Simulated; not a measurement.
**CHB (triplet): B2PLYP, RPA-PBE over a scan of the distance B1–C2, cc-pVDZ**

How well do these functionals follow the top wave-function level for CHB (triplet) over a scan of the distance B1–C2?

Program: an electronic-structure code, Gaussian basis. Level of theory: cc-pVDZ, all electrons in the functionals, frozen cores in the correlation of double hybrids and RPA. These are calculated values, not measurements.

Plan: B2PLYP, RPA-PBE, at 1.079 Å; 1.189 Å; 1.353 Å; 1.504 Å; 1.621 Å; 1.824 Å; 2.171 Å; 2.483 Å; 2.926 Å; 3.626 Å; 4.569 Å.

12 further runs of the same task are left out: 1 for a known fault of the program, 8 that didn't finish, 3 set aside as unsound or not needed.

## (1) The geometry

The geometry derives from a PBE0/def2-TZVP stationary point (not a proven minimum). One bond is set to the value named and the two fragments are kept rigid.

3 atoms, charge 0, spin multiplicity 3.

Atoms are counted from 1 here; the program's logs count them from 0.

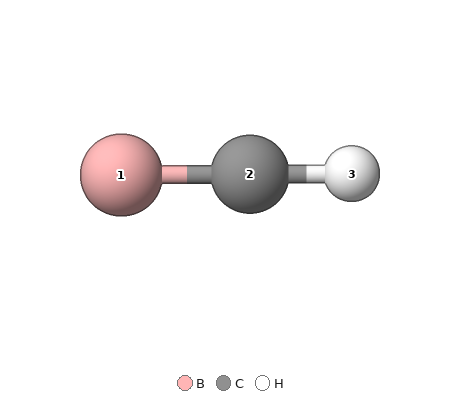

The structure; boron pink, carbon grey, hydrogen white; atoms are numbered from 1 in the order of the file.

No dispersion term is added.

The geometry shown and the zero of energy belong to the point 1.353 Å. The yardstick, UCCSDT(Q), and other wave-function levels (R restricted, U unrestricted, valence and pair active spaces) come from earlier runs.

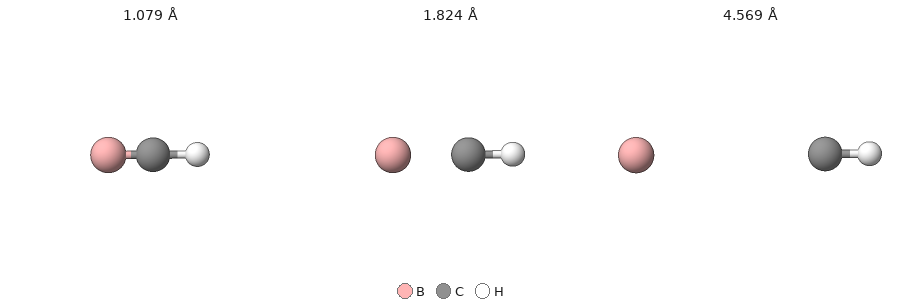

Three points of the scan; sticks are drawn by distance.

## (2) B2PLYP, 1.079 Å

The input, in.yaml:

```yaml
crystal:
  periodic: [false, false, false]
  atoms:
    - {symbol: B, position_ang: [0.000000, 0.000000, 1.076267]}
    - {symbol: C, position_ang: [0.000000, 0.000000, -0.002733]}
    - {symbol: H, position_ang: [0.000000, 0.000000, -1.073535]}
basis:
  gaussian: {orbitals: cc-pVDZ}
magnetization: {spin_polarized: true, initial_magnetization: 2}
hamiltonian: {xc: {name: B2PLYP}}
correlation: {electrons: outside_noble_gas}
```

Launch:

```sh
> dft run in.yaml --threads 1 --pin off --events-out ev --progress --plain --max-ram 2393MiB
```

Standard output:

```text
Functional definition: B2PLYP
  name "B2PLYP"
  cite "Grimme, J. Chem. Phys. 124, 034108 (2006) doi:10.1063/1.2148954"
  cite "Becke, Phys. Rev. A 38, 3098 (1988) doi:10.1103/PhysRevA.38.3098"
  cite "Lee, Yang & Parr, Phys. Rev. B 37, 785 (1988) doi:10.1103/PhysRevB.37.785"
  parameter a = 0.53
  parameter c = 0.27
  exchange = (1 - a)*b88_x + a*exact_x
  correlation = (1 - c)*lyp_c + c*(mp2_os + mp2_ss)
308 factors; integrals over basis functions are off by at most 1.4e-3 eV
mean field evaluation 1: about -1713.6743 eV, gradient 2.2e1 eV
mean field evaluation 2: about -1713.6754 eV, gradient 2.2e1 eV
mean field evaluation 4: about -1716.1942 eV, gradient 1.5e0 eV
mean field evaluation 8: about -1716.2178 eV, gradient 5.6e-2 eV
mean field evaluation 16: about -1716.2179 eV, gradient 3.4e-6 eV
mean field -1716.21793768 eV, -63.0698459155 hartree, gradient 3.4e-6 eV, S^2 2.005020; 0 other end points of the search recorded, 0 dependent functions left out
2 core orbitals not correlated: weight in the atoms' cores, before any rotation towards them, 1.000 or more for the frozen orbitals, at most 0.000 for the correlated occupied ones
reference -1716.21804406 eV, -63.0698498248 hartree; 5, 3 occupied and 26, 28 virtual orbitals, 308 factors
second order -4.70904793 eV of doubles, -0.00000000 eV of singles
Total energy: -1717.48948700 eV, -63.1165744910 hartree
```

It took 0.63 s on 1 thread of Arm Neoverse V2, shared host.

From the report: ⟨S²⟩ of the determinant 2.005 (pure triplet: 2.00).

## (3) B2PLYP, 1.189 Å

The input, in.yaml:

```yaml
crystal:
  periodic: [false, false, false]
  atoms:
    - {symbol: B, position_ang: [0.000000, 0.000000, 1.149601]}
    - {symbol: C, position_ang: [0.000000, 0.000000, -0.039399]}
    - {symbol: H, position_ang: [0.000000, 0.000000, -1.110201]}
basis:
  gaussian: {orbitals: cc-pVDZ}
magnetization: {spin_polarized: true, initial_magnetization: 2}
hamiltonian: {xc: {name: B2PLYP}}
correlation: {electrons: outside_noble_gas}
```

Same command.

Standard output (excerpt; [...] marks lines left out):

```text
Functional definition: B2PLYP
  name "B2PLYP"
  cite "Grimme, J. Chem. Phys. 124, 034108 (2006) doi:10.1063/1.2148954"
  cite "Becke, Phys. Rev. A 38, 3098 (1988) doi:10.1103/PhysRevA.38.3098"
  cite "Lee, Yang & Parr, Phys. Rev. B 37, 785 (1988) doi:10.1103/PhysRevB.37.785"
[...]
310 factors; integrals over basis functions are off by at most 1.2e-3 eV
[...]
mean field -1718.97300580 eV, -63.1710928013 hartree, gradient 6.2e-6 eV, S^2 2.006432; 0 other end points of the search recorded, 0 dependent functions left out
2 core orbitals not correlated: weight in the atoms' cores, before any rotation towards them, 1.000 or more for the frozen orbitals, at most 0.000 for the correlated occupied ones
reference -1718.97311459 eV, -63.1710967992 hartree; 5, 3 occupied and 26, 28 virtual orbitals, 310 factors
second order -4.96379670 eV of doubles, -0.00000000 eV of singles
Total energy: -1720.31333970 eV, -63.2203491635 hartree
```

It took 0.6 s on 1 thread of Arm Neoverse V2, shared host.

From the report: ⟨S²⟩ of the determinant 2.006 (pure triplet: 2.00).

## (4) B2PLYP, 1.353 Å

The input, in.yaml:

```yaml
crystal:
  periodic: [false, false, false]
  atoms:
    - {symbol: B, position_ang: [0.000000, 0.000000, 1.259200]}
    - {symbol: C, position_ang: [0.000000, 0.000000, -0.094199]}
    - {symbol: H, position_ang: [0.000000, 0.000000, -1.165001]}
basis:
  gaussian: {orbitals: cc-pVDZ}
magnetization: {spin_polarized: true, initial_magnetization: 2}
hamiltonian: {xc: {name: B2PLYP}}
correlation: {electrons: outside_noble_gas}
```

The command is unchanged.

Standard output (excerpt; [...] marks lines left out):

```text
Functional definition: B2PLYP
  name "B2PLYP"
  cite "Grimme, J. Chem. Phys. 124, 034108 (2006) doi:10.1063/1.2148954"
  cite "Becke, Phys. Rev. A 38, 3098 (1988) doi:10.1103/PhysRevA.38.3098"
  cite "Lee, Yang & Parr, Phys. Rev. B 37, 785 (1988) doi:10.1103/PhysRevB.37.785"
[...]
312 factors; integrals over basis functions are off by at most 4.8e-4 eV
[...]
mean field -1720.11009990 eV, -63.2128802389 hartree, gradient 1.8e-6 eV, S^2 2.011402; 0 other end points of the search recorded, 0 dependent functions left out
2 core orbitals not correlated: weight in the atoms' cores, before any rotation towards them, 1.000 or more for the frozen orbitals, at most 0.000 for the correlated occupied ones
reference -1720.11021066 eV, -63.2128843092 hartree; 5, 3 occupied and 26, 28 virtual orbitals, 312 factors
second order -5.40726293 eV of doubles, -0.00000000 eV of singles
Total energy: -1721.57017165 eV, -63.2665368860 hartree
```

Wall time 0.6 s (1 thread of Arm Neoverse V2, shared host).

From the report: ⟨S²⟩ of the determinant 2.011 (pure triplet: 2.00).

## (5) B2PLYP, 1.504 Å

The input, in.yaml:

```yaml
crystal:
  periodic: [false, false, false]
  atoms:
    - {symbol: B, position_ang: [0.000000, 0.000000, 1.359601]}
    - {symbol: C, position_ang: [0.000000, 0.000000, -0.144399]}
    - {symbol: H, position_ang: [0.000000, 0.000000, -1.215201]}
basis:
  gaussian: {orbitals: cc-pVDZ}
magnetization: {spin_polarized: true, initial_magnetization: 2}
hamiltonian: {xc: {name: B2PLYP}}
correlation: {electrons: outside_noble_gas}
```

Same command.

Standard output (excerpt; [...] marks lines left out):

```text
Functional definition: B2PLYP
  name "B2PLYP"
  cite "Grimme, J. Chem. Phys. 124, 034108 (2006) doi:10.1063/1.2148954"
  cite "Becke, Phys. Rev. A 38, 3098 (1988) doi:10.1103/PhysRevA.38.3098"
  cite "Lee, Yang & Parr, Phys. Rev. B 37, 785 (1988) doi:10.1103/PhysRevB.37.785"
[...]
310 factors; integrals over basis functions are off by at most 1.3e-3 eV
[...]
mean field -1719.57314939 eV, -63.1931476714 hartree, gradient 6.4e-7 eV, S^2 2.029239; 7 other end points of the search recorded, 0 dependent functions left out
2 core orbitals not correlated: weight in the atoms' cores, before any rotation towards them, 1.000 or more for the frozen orbitals, at most 0.000 for the correlated occupied ones
reference -1719.57326101 eV, -63.1931517735 hartree; 5, 3 occupied and 26, 28 virtual orbitals, 310 factors
second order -5.87324672 eV of doubles, -0.00000000 eV of singles
Total energy: -1721.15903762 eV, -63.2514279892 hartree
```

It took 1.5 s on 1 thread of Arm Neoverse V2, shared host.

From the report: ⟨S²⟩ of the determinant 2.029 (pure triplet: 2.00).

From 1.353 Å: +9.5 kcal/mol.

## (6) B2PLYP, 1.621 Å

The input, in.yaml:

```yaml
crystal:
  periodic: [false, false, false]
  atoms:
    - {symbol: B, position_ang: [0.000000, 0.000000, 1.437601]}
    - {symbol: C, position_ang: [0.000000, 0.000000, -0.183399]}
    - {symbol: H, position_ang: [0.000000, 0.000000, -1.254201]}
basis:
  gaussian: {orbitals: cc-pVDZ}
magnetization: {spin_polarized: true, initial_magnetization: 2}
hamiltonian: {xc: {name: B2PLYP}}
correlation: {electrons: outside_noble_gas}
```

Launched as before.

Standard output (excerpt; [...] marks lines left out):

```text
Functional definition: B2PLYP
  name "B2PLYP"
  cite "Grimme, J. Chem. Phys. 124, 034108 (2006) doi:10.1063/1.2148954"
  cite "Becke, Phys. Rev. A 38, 3098 (1988) doi:10.1103/PhysRevA.38.3098"
  cite "Lee, Yang & Parr, Phys. Rev. B 37, 785 (1988) doi:10.1103/PhysRevB.37.785"
[...]
310 factors; integrals over basis functions are off by at most 1.1e-3 eV
[...]
mean field -1719.36384048 eV, -63.1854557109 hartree, gradient 4.0e-6 eV, S^2 2.048018; 5 other end points of the search recorded, 0 dependent functions left out
2 core orbitals not correlated: weight in the atoms' cores, before any rotation towards them, 1.000 or more for the frozen orbitals, at most 0.000 for the correlated occupied ones
reference -1719.36394819 eV, -63.1854596692 hartree; 5, 3 occupied and 26, 28 virtual orbitals, 310 factors
second order -4.83519509 eV of doubles, -0.00000000 eV of singles
Total energy: -1720.66945086 eV, -63.2334360076 hartree
```

It took 2 s on 1 thread of Arm Neoverse V2, shared host.

From the report: ⟨S²⟩ of the determinant 2.048 (pure triplet: 2.00).

From 1.353 Å: +20.8 kcal/mol.

## (7) B2PLYP, 1.824 Å

The input, in.yaml:

```yaml
crystal:
  periodic: [false, false, false]
  atoms:
    - {symbol: B, position_ang: [0.000000, 0.000000, 1.572934]}
    - {symbol: C, position_ang: [0.000000, 0.000000, -0.251066]}
    - {symbol: H, position_ang: [0.000000, 0.000000, -1.321868]}
basis:
  gaussian: {orbitals: cc-pVDZ}
magnetization: {spin_polarized: true, initial_magnetization: 2}
hamiltonian: {xc: {name: B2PLYP}}
correlation: {electrons: outside_noble_gas}
```

Same command.

Standard output (excerpt; [...] marks lines left out):

```text
Functional definition: B2PLYP
  name "B2PLYP"
  cite "Grimme, J. Chem. Phys. 124, 034108 (2006) doi:10.1063/1.2148954"
  cite "Becke, Phys. Rev. A 38, 3098 (1988) doi:10.1103/PhysRevA.38.3098"
  cite "Lee, Yang & Parr, Phys. Rev. B 37, 785 (1988) doi:10.1103/PhysRevB.37.785"
[...]
310 factors; integrals over basis functions are off by at most 7.7e-4 eV
[...]
mean field -1718.67742403 eV, -63.1602303719 hartree, gradient 4.9e-6 eV, S^2 2.021202; 2 other end points of the search recorded, 0 dependent functions left out
2 core orbitals not correlated: weight in the atoms' cores, before any rotation towards them, 1.000 or more for the frozen orbitals, at most 0.000 for the correlated occupied ones
reference -1718.67753484 eV, -63.1602344438 hartree; 5, 3 occupied and 26, 28 virtual orbitals, 310 factors
second order -5.05155872 eV of doubles, -0.00000000 eV of singles
Total energy: -1720.04145569 eV, -63.2103576107 hartree
```

It took 0.66 s on 1 thread of Arm Neoverse V2, shared host.

From the report: ⟨S²⟩ of the determinant 2.021 (pure triplet: 2.00).

From 1.353 Å: +35.3 kcal/mol.

## (8) B2PLYP, 2.171 Å

The input, in.yaml:

```yaml
crystal:
  periodic: [false, false, false]
  atoms:
    - {symbol: B, position_ang: [0.000000, 0.000000, 1.804267]}
    - {symbol: C, position_ang: [0.000000, 0.000000, -0.366733]}
    - {symbol: H, position_ang: [0.000000, 0.000000, -1.437535]}
basis:
  gaussian: {orbitals: cc-pVDZ}
magnetization: {spin_polarized: true, initial_magnetization: 2}
hamiltonian: {xc: {name: B2PLYP}}
correlation: {electrons: outside_noble_gas}
```

Launched as before.

Standard output (excerpt; [...] marks lines left out):

```text
Functional definition: B2PLYP
  name "B2PLYP"
  cite "Grimme, J. Chem. Phys. 124, 034108 (2006) doi:10.1063/1.2148954"
  cite "Becke, Phys. Rev. A 38, 3098 (1988) doi:10.1103/PhysRevA.38.3098"
  cite "Lee, Yang & Parr, Phys. Rev. B 37, 785 (1988) doi:10.1103/PhysRevB.37.785"
[...]
310 factors; integrals over basis functions are off by at most 1.2e-3 eV
[...]
mean field -1717.21045224 eV, -63.1063201526 hartree, gradient 5.8e-6 eV, S^2 2.060268; 2 other end points of the search recorded, 0 dependent functions left out
2 core orbitals not correlated: weight in the atoms' cores, before any rotation towards them, 1.000 or more for the frozen orbitals, at most 0.000 for the correlated occupied ones
reference -1717.21056759 eV, -63.1063243920 hartree; 5, 3 occupied and 26, 28 virtual orbitals, 310 factors
second order -5.25839305 eV of doubles, -0.00000000 eV of singles
Total energy: -1718.63033372 eV, -63.1584998347 hartree
```

Run time: 0.63 s. Hardware: 1 thread of Arm Neoverse V2, shared host.

From the report: ⟨S²⟩ of the determinant 2.060 (pure triplet: 2.00).

From 1.353 Å: +67.8 kcal/mol.

## (9) B2PLYP, 2.483 Å

The input, in.yaml:

```yaml
crystal:
  periodic: [false, false, false]
  atoms:
    - {symbol: B, position_ang: [0.000000, 0.000000, 2.012267]}
    - {symbol: C, position_ang: [0.000000, 0.000000, -0.470733]}
    - {symbol: H, position_ang: [0.000000, 0.000000, -1.541535]}
basis:
  gaussian: {orbitals: cc-pVDZ}
magnetization: {spin_polarized: true, initial_magnetization: 2}
hamiltonian: {xc: {name: B2PLYP}}
correlation: {electrons: outside_noble_gas}
```

Launched as before.

Standard output (excerpt; [...] marks lines left out):

```text
Functional definition: B2PLYP
  name "B2PLYP"
  cite "Grimme, J. Chem. Phys. 124, 034108 (2006) doi:10.1063/1.2148954"
  cite "Becke, Phys. Rev. A 38, 3098 (1988) doi:10.1103/PhysRevA.38.3098"
  cite "Lee, Yang & Parr, Phys. Rev. B 37, 785 (1988) doi:10.1103/PhysRevB.37.785"
[...]
310 factors; integrals over basis functions are off by at most 7.3e-4 eV
[...]
mean field -1716.07466451 eV, -63.0645807237 hartree, gradient 6.7e-6 eV, S^2 2.232572; 6 other end points of the search recorded, 0 dependent functions left out
2 core orbitals not correlated: weight in the atoms' cores, before any rotation towards them, 1.000 or more for the frozen orbitals, at most 0.000 for the correlated occupied ones
reference -1716.07478184 eV, -63.0645850353 hartree; 5, 3 occupied and 26, 28 virtual orbitals, 310 factors
second order -4.94234824 eV of doubles, -0.00000000 eV of singles
Total energy: -1717.40921587 eV, -63.1136245813 hartree
```

Run time: 1.2 s. Hardware: 1 thread of Arm Neoverse V2, shared host.

From the report: ⟨S²⟩ of the determinant 2.233 (pure triplet: 2.00).

From 1.353 Å: +96.0 kcal/mol.

## (10) B2PLYP, 2.926 Å

The input, in.yaml:

```yaml
crystal:
  periodic: [false, false, false]
  atoms:
    - {symbol: B, position_ang: [0.000000, 0.000000, 2.307601]}
    - {symbol: C, position_ang: [0.000000, 0.000000, -0.618399]}
    - {symbol: H, position_ang: [0.000000, 0.000000, -1.689201]}
basis:
  gaussian: {orbitals: cc-pVDZ}
magnetization: {spin_polarized: true, initial_magnetization: 2}
hamiltonian: {xc: {name: B2PLYP}}
correlation: {electrons: outside_noble_gas}
```

Launched as before.

Standard output (excerpt; [...] marks lines left out):

```text
Functional definition: B2PLYP
  name "B2PLYP"
  cite "Grimme, J. Chem. Phys. 124, 034108 (2006) doi:10.1063/1.2148954"
  cite "Becke, Phys. Rev. A 38, 3098 (1988) doi:10.1103/PhysRevA.38.3098"
  cite "Lee, Yang & Parr, Phys. Rev. B 37, 785 (1988) doi:10.1103/PhysRevB.37.785"
[...]
310 factors; integrals over basis functions are off by at most 7.4e-4 eV
[...]
mean field -1715.15882366 eV, -63.0309241931 hartree, gradient 1.4e-6 eV, S^2 2.661504; 4 other end points of the search recorded, 0 dependent functions left out
2 core orbitals not correlated: weight in the atoms' cores, before any rotation towards them, 1.000 or more for the frozen orbitals, at most 0.000 for the correlated occupied ones
reference -1715.15894429 eV, -63.0309286262 hartree; 5, 3 occupied and 26, 28 virtual orbitals, 310 factors
second order -3.96352181 eV of doubles, -0.00000000 eV of singles
Total energy: -1716.22909518 eV, -63.0702559461 hartree
```

Wall time 0.84 s (1 thread of Arm Neoverse V2, shared host).

From the report: ⟨S²⟩ of the determinant 2.662 (pure triplet: 2.00). The determinant is far from a pure spin state, so its energy mixes those of several spin states (harmless only where they are near-degenerate, as at dissociation).

From 1.353 Å: +123.2 kcal/mol.

## (11) B2PLYP, 3.626 Å

The input, in.yaml:

```yaml
crystal:
  periodic: [false, false, false]
  atoms:
    - {symbol: B, position_ang: [0.000000, 0.000000, 2.774267]}
    - {symbol: C, position_ang: [0.000000, 0.000000, -0.851733]}
    - {symbol: H, position_ang: [0.000000, 0.000000, -1.922535]}
basis:
  gaussian: {orbitals: cc-pVDZ}
magnetization: {spin_polarized: true, initial_magnetization: 2}
hamiltonian: {xc: {name: B2PLYP}}
correlation: {electrons: outside_noble_gas}
```

Launched as before.

Standard output (excerpt; [...] marks lines left out):

```text
Functional definition: B2PLYP
  name "B2PLYP"
  cite "Grimme, J. Chem. Phys. 124, 034108 (2006) doi:10.1063/1.2148954"
  cite "Becke, Phys. Rev. A 38, 3098 (1988) doi:10.1103/PhysRevA.38.3098"
  cite "Lee, Yang & Parr, Phys. Rev. B 37, 785 (1988) doi:10.1103/PhysRevB.37.785"
[...]
310 factors; integrals over basis functions are off by at most 7.5e-4 eV
[...]
mean field -1714.68657213 eV, -63.0135692693 hartree, gradient 1.2e-6 eV, S^2 2.929348; 6 other end points of the search recorded, 0 dependent functions left out
2 core orbitals not correlated: weight in the atoms' cores, before any rotation towards them, 1.000 or more for the frozen orbitals, at most 0.000 for the correlated occupied ones
reference -1714.68670272 eV, -63.0135740687 hartree; 5, 3 occupied and 26, 28 virtual orbitals, 310 factors
second order -3.51239599 eV of doubles, -0.00000000 eV of singles
Total energy: -1715.63504964 eV, -63.0484251751 hartree
```

Run time: 1.1 s. Hardware: 1 thread of Arm Neoverse V2, shared host.

From the report: ⟨S²⟩ of the determinant 2.929 (pure triplet: 2.00). The determinant is far from a pure spin state, so its energy mixes those of several spin states (harmless only where they are near-degenerate, as at dissociation).

From 1.353 Å: +136.9 kcal/mol.

## (12) B2PLYP, 4.569 Å

The input, in.yaml:

```yaml
crystal:
  periodic: [false, false, false]
  atoms:
    - {symbol: B, position_ang: [0.000000, 0.000000, 3.402934]}
    - {symbol: C, position_ang: [0.000000, 0.000000, -1.166066]}
    - {symbol: H, position_ang: [0.000000, 0.000000, -2.236868]}
basis:
  gaussian: {orbitals: cc-pVDZ}
magnetization: {spin_polarized: true, initial_magnetization: 2}
hamiltonian: {xc: {name: B2PLYP}}
correlation: {electrons: outside_noble_gas}
```

Same command.

Standard output (excerpt; [...] marks lines left out):

```text
Functional definition: B2PLYP
  name "B2PLYP"
  cite "Grimme, J. Chem. Phys. 124, 034108 (2006) doi:10.1063/1.2148954"
  cite "Becke, Phys. Rev. A 38, 3098 (1988) doi:10.1103/PhysRevA.38.3098"
  cite "Lee, Yang & Parr, Phys. Rev. B 37, 785 (1988) doi:10.1103/PhysRevB.37.785"
[...]
310 factors; integrals over basis functions are off by at most 7.5e-4 eV
[...]
mean field -1714.57235838 eV, -63.0093719916 hartree, gradient 2.6e-6 eV, S^2 2.999635; 5 other end points of the search recorded, 0 dependent functions left out
2 core orbitals not correlated: weight in the atoms' cores, before any rotation towards them, 1.000 or more for the frozen orbitals, at most 0.000 for the correlated occupied ones
reference -1714.57249205 eV, -63.0093769040 hartree; 5, 3 occupied and 26, 28 virtual orbitals, 310 factors
second order -3.38364288 eV of doubles, -0.00000000 eV of singles
Total energy: -1715.48607563 eV, -63.0429504812 hartree
```

Wall time 1.6 s (1 thread of Arm Neoverse V2, shared host).

From the report: ⟨S²⟩ of the determinant 3.000 (pure triplet: 2.00). The determinant is far from a pure spin state, so its energy mixes those of several spin states (harmless only where they are near-degenerate, as at dissociation).

From 1.353 Å: +140.3 kcal/mol.

## (13) RPA-PBE, 1.079 Å

The input, in.yaml:

```yaml
crystal:
  periodic: [false, false, false]
  atoms:
    - {symbol: B, position_ang: [0.000000, 0.000000, 1.076267]}
    - {symbol: C, position_ang: [0.000000, 0.000000, -0.002733]}
    - {symbol: H, position_ang: [0.000000, 0.000000, -1.073535]}
basis:
  gaussian: {orbitals: cc-pVDZ}
magnetization: {spin_polarized: true, initial_magnetization: 2}
hamiltonian: {xc: {name: PBE}}
correlation: {method: rpa, electrons: outside_noble_gas}
```

Same command.

Standard output (excerpt; [...] marks lines left out):

```text
Functional definition: PBE
  name "PBE"
  cite "Perdew, Burke & Ernzerhof, Phys. Rev. Lett. 77, 3865 (1996) doi:10.1103/PhysRevLett.77.3865"
  parent pbe
[...]
308 factors; integrals over basis functions are off by at most 1.4e-3 eV
[...]
mean field -1716.75803088 eV, -63.0896939745 hartree, gradient 2.1e-6 eV, S^2 2.004357; 3 other end points of the search recorded, 0 dependent functions left out
2 core orbitals not correlated: weight in the atoms' cores, before any rotation towards them, 1.000 or more for the frozen orbitals, at most 0.000 for the correlated occupied ones
reference -1709.16704933 eV, -62.8107305479 hartree; 5, 3 occupied and 26, 28 virtual orbitals, 308 factors
Total energy: -1716.39628289 eV, -63.0763999811 hartree
```

Wall time 0.9 s (1 thread of Arm Neoverse V2, shared host).

From the report: ⟨S²⟩ of the determinant 2.004 (pure triplet: 2.00).

(Part 1 of 2 ends here.)
